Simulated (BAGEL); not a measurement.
# C4H8 (isobutene): PBE0/6-31G(d) (density fitting with cc-pvqz-jkfit, spherical functions)

What is the energy change on altering one bond length of C4H8 (isobutene) at PBE0/6-31G* (density fitting with cc-pvqz-jkfit, spherical functions)? 

The calculation is run with BAGEL 1.2.2.

**Experimental background.**

From NIST CCCBDB, for the gas: dipole moment 0.5 D.

How close the calculation comes is told below.

## 1. The system as given

C4H8: 12 atoms, total charge 0, spin state singlet. SMILES: `C=C(C)C`. Geometry: relaxed at PBE0-D4/def2-TZVP.

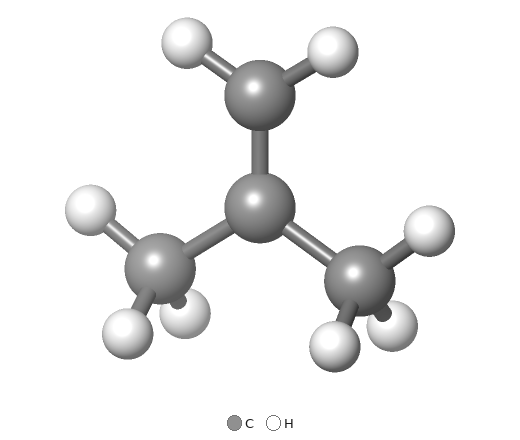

Viewed from a chosen angle; carbon grey, hydrogen white.

## 2. The energy at PBE0/6-31G(d) (density fitting with cc-pvqz-jkfit, spherical functions)

File input.json:

```json
{ "bagel": [

{
  "title": "molecule",
  "basis": "6-31gs.json",
  "df_basis": "cc-pvqz-jkfit",
  "angstrom": "true",
  "geometry": [
    { "atom": "C", "xyz": [      -0.574120,       1.411480,      -0.250890 ] },
    { "atom": "C", "xyz": [      -0.080110,       0.196690,      -0.034980 ] },
    { "atom": "C", "xyz": [       0.052960,      -0.375770,       1.340390 ] },
    { "atom": "C", "xyz": [       0.379100,      -0.686080,      -1.151630 ] },
    { "atom": "H", "xyz": [      -0.665480,       1.815140,      -1.253360 ] },
    { "atom": "H", "xyz": [      -0.904100,       2.041770,       0.567700 ] },
    { "atom": "H", "xyz": [      -0.516670,      -1.306910,       1.430310 ] },
    { "atom": "H", "xyz": [      -0.299190,       0.318290,       2.104310 ] },
    { "atom": "H", "xyz": [       1.096630,      -0.627710,       1.556930 ] },
    { "atom": "H", "xyz": [      -0.178340,      -1.628870,      -1.155760 ] },
    { "atom": "H", "xyz": [       0.254300,      -0.208180,      -2.123920 ] },
    { "atom": "H", "xyz": [       1.435040,      -0.949860,      -1.029100 ] }
  ]
},

{ "title": "ks", "xc_func": "pbe0" },

{ "title": "print", "file": "orbitals.molden", "orbitals": "true" }

]}
```

The basis set 6-31G* is read from a file made from the Basis Set Exchange's data (not shown).

Command:

```console
$ BAGEL_NUM_THREADS=1 BAGEL input.json > input.out
```

Output:

```text
* using 1 threads per process

  ===============================================================
  ===============================================================

  *** Geometry ***

  { "atom" : "C", "xyz" : [     -1.084930,      2.667311,     -0.474113 ] },
  { "atom" : "C", "xyz" : [     -0.151386,      0.371690,     -0.066103 ] },
  { "atom" : "C", "xyz" : [      0.100080,     -0.710102,      2.532970 ] },
  { "atom" : "C", "xyz" : [      0.716395,     -1.296503,     -2.176265 ] },
  { "atom" : "H", "xyz" : [     -1.257575,      3.430117,     -2.368507 ] },
  { "atom" : "H", "xyz" : [     -1.708501,      3.858386,      1.072798 ] },
  { "atom" : "H", "xyz" : [     -0.976365,     -2.469702,      2.702894 ] },
  { "atom" : "H", "xyz" : [     -0.565387,      0.601481,      3.976570 ] },
  { "atom" : "H", "xyz" : [      2.072330,     -1.186200,      2.942171 ] },
  { "atom" : "H", "xyz" : [     -0.337014,     -3.078118,     -2.184070 ] },
  { "atom" : "H", "xyz" : [      0.480557,     -0.393403,     -4.013627 ] },
  { "atom" : "H", "xyz" : [      2.711833,     -1.794975,     -1.944717 ] },

  Number of auxiliary basis functions:      832

  Since a DF basis is specified, we compute 2- and 3-index integrals:
    o Being stored without compression. Storage requirement is 0.035 GB

  Number of basis functions:       72
  Number of electrons      :       32

    * METHOD: MOLECULE                             0.81

  *** Kohn-Sham DFT ***

    * Removing 23179 points whose weight is below 1.00e-10
    * Grid points: 155693

  === Nuclear Repulsion ===
   120.1760345125

       - DIIS with orbital gradients will be used.

  === KS iteration (pbe0 / 6-31gs.json) ===
      0       -124.93689872          0.18267368           0.42
      1       -135.84555528          0.11695708           0.40
      2       -131.08453505          0.23342119           0.40
      3       -152.15626251          0.11160299           0.40
      4       -154.40937931          0.08764564           0.41
      5       -155.49991352          0.06600243           0.40
      6       -156.93504971          0.01474706           0.40
      7       -156.97223643          0.01128380           0.39
      8       -157.01920956          0.00113994           0.40
      9       -157.01968595          0.00015207           0.40
     10       -157.01969409          0.00003634           0.39
     11       -157.01969455          0.00000599           0.40
     12       -157.01969456          0.00000093           0.40
     13       -157.01969456          0.00000014           0.39
     14       -157.01969456          0.00000003           0.39
     15       -157.01969456          0.00000002           0.39
     16       -157.01969456          0.00000001           0.40
    * SCF iteration converged.

    * Permanent dipole moment:
           (   -0.076741,     0.189018,    -0.033567) a.u.

    * METHOD: KS                                   7.80

    * METHOD: PRINT                                0.01

  ===============================================================
```

Wall time 9 s (1 thread of Arm Neoverse V1, shared host); peak memory 0.51 GiB.

## 3. The distorted shape at the same level

File input.json:

```json
{ "bagel" : [

{
  "title" : "molecule",
  "basis" : "6-31gs.json",
  "df_basis" : "cc-pvqz-jkfit",
  "angstrom" : "true",
  "geometry" : [
    { "atom" : "C", "xyz" : [   -0.711887,    1.676319,    0.084115 ] },
    { "atom" : "C", "xyz" : [   -0.217877,    0.461529,    0.300025 ] },
    { "atom" : "C", "xyz" : [   -0.084807,   -0.110931,    1.675395 ] },
    { "atom" : "C", "xyz" : [    0.379100,   -0.686080,   -1.151630 ] },
    { "atom" : "H", "xyz" : [   -0.803247,    2.079979,   -0.918355 ] },
    { "atom" : "H", "xyz" : [   -1.041867,    2.306609,    0.902705 ] },
    { "atom" : "H", "xyz" : [   -0.654437,   -1.042071,    1.765315 ] },
    { "atom" : "H", "xyz" : [   -0.436957,    0.583129,    2.439315 ] },
    { "atom" : "H", "xyz" : [    0.958863,   -0.362871,    1.891935 ] },
    { "atom" : "H", "xyz" : [   -0.178340,   -1.628870,   -1.155760 ] },
    { "atom" : "H", "xyz" : [    0.254300,   -0.208180,   -2.123920 ] },
    { "atom" : "H", "xyz" : [    1.435040,   -0.949860,   -1.029100 ] }
  ]
},
{
  "title" : "ks",
  "xc_func" : "pbe0",
  "charge" : 0
},
{
  "title" : "print",
  "file" : "orbitals.molden",
  "orbitals" : "true"
}

]}
```

The basis set 6-31G* is read from a file made from the Basis Set Exchange's data (not shown).

Command:

```console
$ BAGEL_NUM_THREADS=1 BAGEL input.json > input.out
```

Output:

```text
* using 1 threads per process

  ===============================================================
  ===============================================================

  *** Geometry ***

  { "atom" : "C", "xyz" : [     -1.345271,      3.167784,      0.158954 ] },
  { "atom" : "C", "xyz" : [     -0.411728,      0.872163,      0.566965 ] },
  { "atom" : "C", "xyz" : [     -0.160262,     -0.209629,      3.166038 ] },
  { "atom" : "C", "xyz" : [      0.716395,     -1.296503,     -2.176265 ] },
  { "atom" : "H", "xyz" : [     -1.517917,      3.930591,     -1.735439 ] },
  { "atom" : "H", "xyz" : [     -1.968843,      4.358859,      1.705865 ] },
  { "atom" : "H", "xyz" : [     -1.236707,     -1.969229,      3.335962 ] },
  { "atom" : "H", "xyz" : [     -0.825729,      1.101954,      4.609637 ] },
  { "atom" : "H", "xyz" : [      1.811988,     -0.685727,      3.575239 ] },
  { "atom" : "H", "xyz" : [     -0.337014,     -3.078118,     -2.184070 ] },
  { "atom" : "H", "xyz" : [      0.480557,     -0.393403,     -4.013627 ] },
  { "atom" : "H", "xyz" : [      2.711833,     -1.794975,     -1.944717 ] },

  Number of auxiliary basis functions:      832

  Since a DF basis is specified, we compute 2- and 3-index integrals:
    o Being stored without compression. Storage requirement is 0.035 GB

  Number of basis functions:       72
  Number of electrons      :       32

    * METHOD: MOLECULE                             0.81

  *** Kohn-Sham DFT ***

    * Removing 22134 points whose weight is below 1.00e-10
    * Grid points: 156738

  === Nuclear Repulsion ===
   112.9061560012

       - DIIS with orbital gradients will be used.

  === KS iteration (pbe0 / 6-31gs.json) ===
      0       -121.42694916          0.15890703           0.42
      1        -94.85222426          0.14117533           0.40
      2       -122.03097263          0.17005123           0.39
      3       -141.58472064          0.08727018           0.39
      4       -156.09856747          0.04546281           0.39
      5       -156.76390802          0.02204724           0.39
      6       -156.89885206          0.01311523           0.40
      7       -156.95241702          0.00485881           0.40
      8       -156.95805639          0.00368567           0.39
      9       -156.96362560          0.00103657           0.39
     10       -156.96401232          0.00028224           0.38
     11       -156.96404621          0.00005323           0.39
     12       -156.96404696          0.00001925           0.39
     13       -156.96404709          0.00000440           0.39
     14       -156.96404710          0.00000046           0.39
     15       -156.96404710          0.00000030           0.39
     16       -156.96404710          0.00000009           0.39
     17       -156.96404710          0.00000001           0.39
     18       -156.96404710          0.00000001           0.39
     19       -156.96404710          0.00000001           0.39
    * SCF iteration converged.

    * Permanent dipole moment:
           (   -0.059893,     0.155302,    -0.067522) a.u.

    * METHOD: KS                                   8.89

    * METHOD: PRINT                                0.01

  ===============================================================
```

Run time: 9.9 s. Hardware: 1 thread of Arm Neoverse V1, shared host; peak memory 0.52 GiB.

## 4. What came out

At PBE0/6-31G* (density fitting with cc-pvqz-jkfit, spherical functions):

```
                                                         quantity          value
                                        first shape: total energy  -157.01969 Eh
                                       first shape: dipole moment         0.53 D
                                         first shape: HOMO energy       -6.79 eV
                                         first shape: LUMO energy        1.09 eV
                                       first shape: HOMO–LUMO gap        7.88 eV
                                    distorted shape: total energy  -156.96405 Eh
                                   distorted shape: dipole moment         0.46 D
                                     distorted shape: HOMO energy       -6.99 eV
                                     distorted shape: LUMO energy        1.12 eV
                                   distorted shape: HOMO–LUMO gap        8.11 eV
energy change with the C2–C4 bond stretched from 1.496 to 1.944 Å       1.514 eV
```

In words: With the C2–C4 bond stretched from 1.496 to 1.944 Å the energy rises by 1.51 eV (146 kJ/mol). The first shape isn't relaxed at this level, so the change isn't measured from a minimum. The measured dipole moment is 0.50 D (NIST CCCBDB); the computed value is 0.03 D (5 %) too high.
